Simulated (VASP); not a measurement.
# Electronic density of states of MnO₂

Pyrolusite (MnO₂) in the tetragonal space group P4₂/mnm, with a = 4.376 Å and c = 2.862 Å. An r²SCAN+rVV10 calculation by VASP (8 × 8 × 11 k-points). The cell was relaxed with r²SCAN+rVV10. Zero is the top of the valence band.

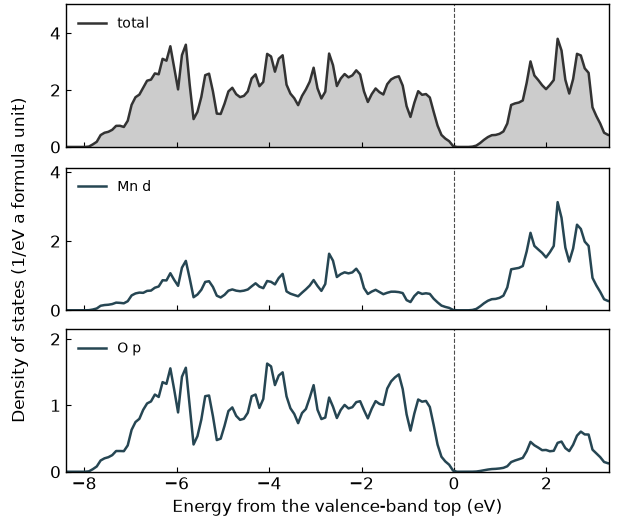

## Read from the plot

1. How wide is the gap?
2. Which orbitals make up the uppermost eV of the valence band?
3. And the first eV of empty states?

## Answers

1. 0.32 eV.
2. Mostly O p (about 55 %), then Mn d (25 %).
3. Mostly Mn d (about 80 %).

r²SCAN without a Hubbard U tends to shrink the gaps of compounds with localised d electrons. The curves by orbital and the shares of the total count only what lies inside spheres round the atoms; the rest lies between them. MnO₂ is reported in other crystal structures too.

Measured cost: 2.6 min on 8 MPI ranks of Intel Xeon Platinum 8488C (Sapphire Rapids), shared host (VASP, SCF and DOS, r2SCAN+rVV10, spin-polarised, MnO2, 6 atoms, k-mesh 8×8×11, cutoff 520 eV).
